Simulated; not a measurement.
# Atomic motion in the optical modes of YbMn₂Sb₂

YbMn₂Sb₂ in the trigonal space group P3̄m1, a = 4.337 Å and c = 7.121 Å. Drawn are three of the zone-centre modes. The arrows give direction and relative size of each atom's displacement. Modes computed with PBEsol by linear response, at the computed lattice constants.

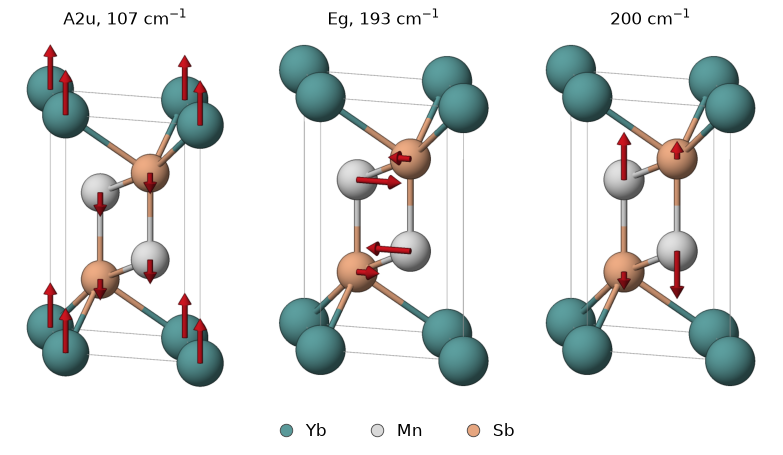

- The A2u mode at 107 cm⁻¹: Yb has 67 % of the kinetic energy.
- The Eg mode at 193 cm⁻¹ is twofold, so the motion can also point elsewhere; in it only Mn and Sb atoms move.
- The mode at 200 cm⁻¹: only Mn and Sb atoms move.

The run is spin-polarised and antiferromagnetic; other magnetic orders weren't compared here.

The run (DFPT phonons, PBEsol, spin-polarised, YbMn2Sb2, 5 atoms, k-mesh 9×9×6, cutoff 420 eV) took 15 s on 1 × NVIDIA GB200 with 16 threads of Arm Neoverse V2, shared host.
